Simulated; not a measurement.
# ZnS (F-43m): from the cell to its phonons, part 2 of 2

Wanted: phonon frequencies of ZnS (F-43m) and what follows from them.

DFT PBE, scalar-relativistic, plane waves, PAW.

So far. Step 3 (Tight relaxation): The forces vanish by symmetry and the pressure is 0.000 GPa, within the tolerances set. The cell now holds 20.16 Å³/atom. The relaxed cell has a = 5.444 Å (conventional setting).

The database entry behind the starting cell differs from later determinations by our own check (about 0.1 % short), so it need not match the best structure at ambient conditions.

## Step 4: Linear response at the zone centre

The zone centre is the only wavevector solved here; it holds the modes that light can see, as far as symmetry allows. The response to a homogeneous field gives the Born charges and the dielectric tensor.

input.yaml reads:

```yaml
crystal:
  lattice:
    - [0.0, 2.7218044888, 2.7218044888]
    - [2.7218044888, 0.0, 2.7218044888]
    - [2.7218044888, 2.7218044888, 0.0]
  atoms:
    - { symbol: Zn, position: [0.25, 0.25, 0.25] }
    - { symbol: S, position: [0.0, 0.0, 0.0] }
kpoints:
  mp_grid: { grid: [8, 8, 8] }
hamiltonian:
  xc: pbe
scf:
  occupations: { method: fixed }
output:
  eigenvalues: true
phonons:
  method: dfpt
  dielectric: true
  rigid_motions: translations
```

On the command line:

```console
> dft run input.yaml --threads 4 --pin off --max-ram 8192MiB --backend cpu --events-out ev --progress --plain --runs-dir out
```

Numbers of over 12 decimals in the logs are rounded to 6 here.

Output:

```text
[...]
Crystal: 2 atoms, lattice volume = 40.327 Å³
Basis set: ecut = 420 eV, 749 PW (Γ), exchange–correlation on 54×54×54 points (8 copies of the dense FFT grid, shifted against one another)
Bands: 13, of which v1, the nominal top of the filled ones, is band 9 counted from 1 (8 counted from 0)
Symmetry: 24 space group operations
k-points: 95 of 512 (irreducible under 4 space group operations, time reversal used)
[...]
SCF iter   1: F=—  HF=-4222.733949 eV  |F-HF|=—  |Δ(HF+E_count)|=         —  Δρ=5.98e-4  dr2=1.98e-4  ethr=1.77e-3  ⟨swp⟩=4.8  Hψ=6446  notcnv=0  defer=180
[...]
SCF iter   7: F=-4222.734173 eV  HF=-4222.734173 eV  |F-HF|=3.27e-11  |Δ(HF+E_count)|=   9.35e-9  Δρ=4.58e-7  dr2=7.08e-11  ethr=1.00e-12  ⟨swp⟩=6.5  Hψ=8340  notcnv=0
SCF 1 converged in 7 iterations: F = -4222.734173 eV  dr2 = 7.08e-11
[...]
DFPT response loops at Γ: preconditioner auto → none (the input reference at scf.mixing.eps_inf says where Resta's filter doesn't serve); β = 0.50; Broyden in place of MSR1
── the response to a field inside a basis, on 8×8×8 k-points: an SCF that follows is theirs, and a resumed run solves both again ──
Bands: 10, of which v1, the nominal top of the filled ones, is band 9 counted from 1 (8 counted from 0)
k-points: 60 of 512 (irreducible under 6 space group operations, time reversal used)
[...]
Eigensolver: Dense (60 Hₖ)
SCF iter   1: F=—  HF=-4222.734157 eV  |F-HF|=—  |Δ(HF+E_count)|=         —  Δρ=1.92e-4  dr2=5.34e-6  ethr=1.00e-1
[...]
SCF iter   4: F=-4222.734154 eV  HF=-4222.734154 eV  |F-HF|=2.19e-8  |Δ(HF+E_count)|=   1.88e-6  Δρ=1.26e-5  dr2=4.38e-8  ethr=1.23e-8
SCF 1 converged in 4 iterations: F = -4222.734154 eV  dr2 = 4.38e-8
[...]
WARN: field response: ε∞ stands inside a basis, on 8×8×8 points; the force constants stand on the 8×8×8 k-mesh, whose period is 12.78 times the interband length at k = (0.0000, 0.0000, 0.0000), direct gap 2.015 eV, under 14: take them and everything formed from them as unconverged, and compare with a denser kpoints.mp_grid
SCF converged after 7 iterations
Free energy (F): -4222.734173 eV
[...]
Internal energy: -4222.734173 eV  (E = F + TS)
E sigma→0 (E₀):  -4222.734173 eV
Fermi energy:    5.505486 eV
[...]
--- Band table (eV; the first three rows and the last of 95) ---
  k-point 0: bands = [... 5 lower, -0.2717, 5.5055, 5.5055, 5.5055, 7.5203, 11.8901, 11.8901, 11.8901]
  k-point 1: bands = [... 5 lower, -0.2733, 4.4051, 5.3638, 5.3638, 8.3434, 11.7841, 12.1351, 12.1351]
  k-point 2: bands = [... 5 lower, -0.2702, 2.7247, 5.0543, 5.0543, 8.9101, 12.3721, 12.4968, 12.4968]
  k-point 94: bands = [... 5 lower, 0.1066, 1.0213, 2.8621, 2.8764, 11.2009, 11.4308, 13.3102, 13.7090]
--- Phonons (Γ-DFPT): 2 representative perturbations + reference, on 95 of 512 k-points (Σ response iterations 6) ---
  k mesh reduced under 4 symmetry operations, with k and −k counted as one. Each operation leaves every solved perturbation unchanged. A smaller set is not considered because the run solves the response to a homogeneous field
  ASR residual: 3.793e-4 → 0.000e0 eV/Å²; symmetrization residual: 6.233e-7 eV/Å²
  ASR residual per site (eV/Å²): 1.18e-4 3.79e-4
  Γ frequencies (cm⁻¹): 0.00 0.00 0.00 260.02 260.02 260.02
  ε∞ (high-frequency dielectric tensor):
        5.947775    -0.000000     0.000000
       -0.000000     5.947775     0.000000
        0.000000     0.000000     5.947775
  ε⁰ (static dielectric tensor: ions relaxed, cell fixed):
        9.383397    -0.000000     0.000000
       -0.000000     9.383397     0.000000
        0.000000     0.000000     9.383397
  ε⁰ − ε∞ (ionic part):
        3.435623     0.000000     0.000000
        0.000000     3.435623     0.000000
        0.000000     0.000000     3.435623
  softest optical mode at Γ: 260.02 cm⁻¹; the repairs (sum rule, projections) moved no ω² at Γ by more than (1.80 cm⁻¹)²
  Born effective charges Z* (e; rows j = field, columns β = displacement):
    site 0:
         2.02362   -0.00000    0.00000
         0.00000    2.02362    0.00000
         0.00000    0.00000    2.02362
    site 1:
        -2.02362    0.00000   -0.00000
        -0.00000   -2.02362   -0.00000
        -0.00000   -0.00000   -2.02362
  Z* charge neutrality: 4.228e-4 e pre-enforcement
  solved inside a basis spanned on kpoints, on 8×8×8 k-points, its susceptibility summed on 12×12×12: ε∞ is read to err by 1.6e-2, Z* by 1.3e-2 e (field_mesh: kpoints solves on kpoints); Z* is corrected for what the basis lacks
  optical modes at Γ without the LO–TO term, one row a degenerate level:
      ω (cm⁻¹)  modes    IR ((D/Å)²/amu)
        260.02      3            13.1755
  optical modes at Γ + LO–TO along q̂ = [1.0000, 0.0000, 0.0000]:
      ω (cm⁻¹)  modes    IR ((D/Å)²/amu)
        260.02      2             8.7837
        326.59      1             4.3918
  optical modes at Γ + LO–TO along q̂ = [0.0000, 1.0000, 0.0000]:
      ω (cm⁻¹)  modes    IR ((D/Å)²/amu)
        260.02      2             8.7837
        326.59      1             4.3918
  optical modes at Γ + LO–TO along q̂ = [0.0000, 0.0000, 1.0000]:
      ω (cm⁻¹)  modes    IR ((D/Å)²/amu)
        260.02      2             8.7837
        326.59      1             4.3918
```

Run time: 37 s. Hardware: 4 threads of Intel Xeon at 2.50GHz (Skylake/Cascade Lake), shared host; peak memory 0.54 GiB.

Reading the cycles: dr2 is the Hartree energy of the density residual (eV), the measure of convergence; HF is the Harris–Foulkes estimate of the energy, which meets the free energy F at convergence.

Numbers from this step:

```
sum-rule residual before enforcement                    : 3.79e-4 eV/Å²
miss of the charge sum rule                             : 4.23e-4 e
estimated error of the dielectric tensor                : 0.01594
estimated error of the Born charges                     : 0.01271 e
point group                                             : -43m
highest optical mode at the zone centre (no LO-TO term) : 260.0 cm⁻¹
lowest optical zone-centre mode                         : 260.0 cm⁻¹
mean high-frequency dielectric constant                 : 5.948
largest Born charge (third of the trace)                : 2.024 e
mean static dielectric constant                         : 9.383
top of the zone-centre spectrum with the field          : 326.6 cm⁻¹
```

Without the LO-TO term. Patterns of degenerate modes are one choice out of their space. Modes at Γ, with each element's share of the kinetic energy:

```tsv
mode	frequency (cm⁻¹)	symmetry	Zn %	S %
1	0.0	acoustic	67	33
2	0.0	acoustic	67	33
3	0.0	acoustic	67	33
4	260.0	T2	33	67
5	260.0	T2	33	67
6	260.0	T2	33	67
```

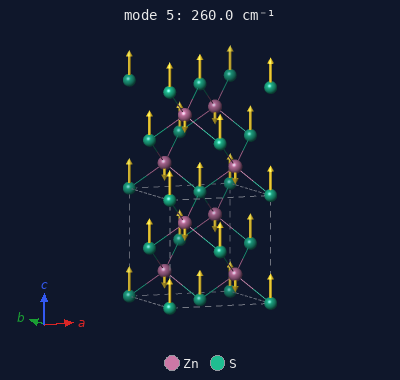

Displacement patterns of mode 5 at Γ; arrows are exaggerated. Bonds to atoms that aren't drawn are left out. 1×1×2 conventional cells are drawn. Some periodic images of atoms are drawn too.

Optical modes at the zone centre, without and with the macroscopic field of the longitudinal modes; each column is sorted by frequency, so a row need not hold one and the same mode. Modes with and without the field, by row:

```tsv
rank among optical modes	no field (cm⁻¹)	q along (1, 0, 0) (cm⁻¹)
1	260	260
2	260	260
3	260	326.6
```

Born charge (rows field, columns displacement) (e), principal values of the symmetric part by kind of site:

```tsv
atom	atoms with these values	low	middle	high	mean
Zn1	1	2.02	2.02	2.02	2.02
S2	1	-2.02	-2.02	-2.02	-2.02
```

In full for Zn1:

```
2.02 0.00 0.00
0.00 2.02 0.00
0.00 0.00 2.02
```

High-frequency dielectric tensor:

```
5.95 0.00 0.00
0.00 5.95 0.00
0.00 0.00 5.95
```

Static dielectric tensor (ions relaxed, fixed cell):

```
9.38 0.00 0.00
0.00 9.38 0.00
0.00 0.00 9.38
```

Transverse modes. Lines of the infrared spectrum (strongest = 100):

```tsv
position (cm⁻¹)	label	relative intensity
260	T2	100
```

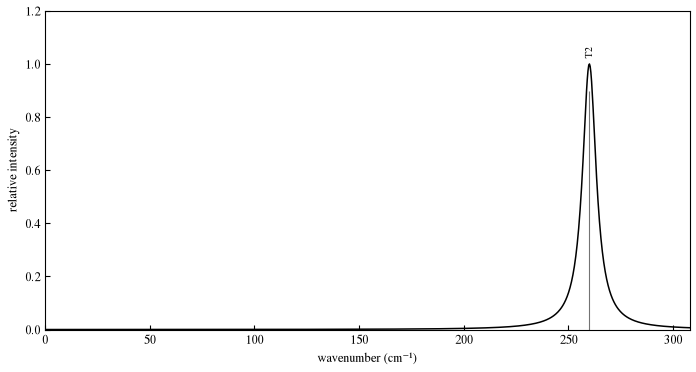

The infrared spectrum, broadened with Lorentzians of width 8 cm⁻¹; bars mark the lines.

Before it was imposed, the acoustic sum rule was missed by 3.8e-4 eV/Å² and the charge sum rule by 4.2e-4 e. Small misses are needed for a sound result but don't prove that mesh and cutoff are converged. The lowest optical mode is real, 260 cm⁻¹.

The log warns of the k mesh: “the force constants stand on the 8×8×8 k-mesh, whose period is 12.78 times the interband length at k = (0.0000, 0.0000, 0.0000), direct gap 2.015 eV, under 14: take them and everything formed from them as unconverged”.

## Step 5: Summary of results

```
space group after relaxation (within 0.01 Å)            : F-43m
volume per atom                                         : 20.2 Å³
gap on the k-mesh                                       : 2.01 eV
highest optical mode at the zone centre (no LO-TO term) : 260 cm⁻¹
top of the zone-centre spectrum with the field          : 327 cm⁻¹
lowest optical zone-centre mode                         : 260 cm⁻¹
mean high-frequency dielectric constant                 : 5.95
mean static dielectric constant                         : 9.38
largest Born charge (third of the trace)                : 2.02 e
imaginary modes at Γ (the only wavevector solved)       : none
```

What this shows: The structure is stable against zone-centre distortions, since no mode there is imaginary; other wavevectors were not solved, so zone-boundary instabilities are untested. Without the field, the optical modes at Γ form one degenerate level at 260 cm⁻¹. No dispersion was computed. The highest mode in this list at Γ, 260.0 cm⁻¹, has its largest share on S (67 % of the kinetic energy). With the macroscopic field of the longitudinal modes the top of the zone-centre spectrum lies at 327 cm⁻¹, against 260 cm⁻¹ without it. Lattice motion raises the mean dielectric constant from 5.948 to 9.383. The strongest infrared line is at 260 cm⁻¹. With the field response the log warns that the k mesh is coarse for the force constants too, so the frequencies may not be converged. These are harmonic frequencies at zero temperature: anharmonic shifts, linewidths and thermal expansion are left out.

Computed beside measured:

| quantity | measured | PBE, PAW |
| --- | --- | --- |
| lattice constant a (Å) | 5.411 | 5.444 (+0.6 %) |
| band gap (direct gap) (eV) | 3.85 | 2.01 (-1.84 eV) |

Measured values from pmc:11595366 (2024) and arxiv:0911.5022 (2009).

How well it matches: The lattice constant a is off by +0.6 %: good agreement. The band gap is off by -1.84 eV: a clear miss. Local and semilocal functionals usually give gaps below the measured ones. Zero-point and thermal motion shift the measured gap. The grades are ours: good and fair within 0.7 and 1.5 % for the lattice constant a. Zero-point motion and thermal expansion are not in the computed lattice constants. As a rule both would widen the computed cell, so the excess over experiment is if anything larger than shown.

[Logs are printed without paths, hosts, clocks, repeated set-up lines and the standing remarks that a program may print on its own settings, such as how far it seeks lower states.]

[Hosts, paths, dates, database ids (printed as entryN), source tags and the programs' standing remarks are cut or masked in the printed files.]
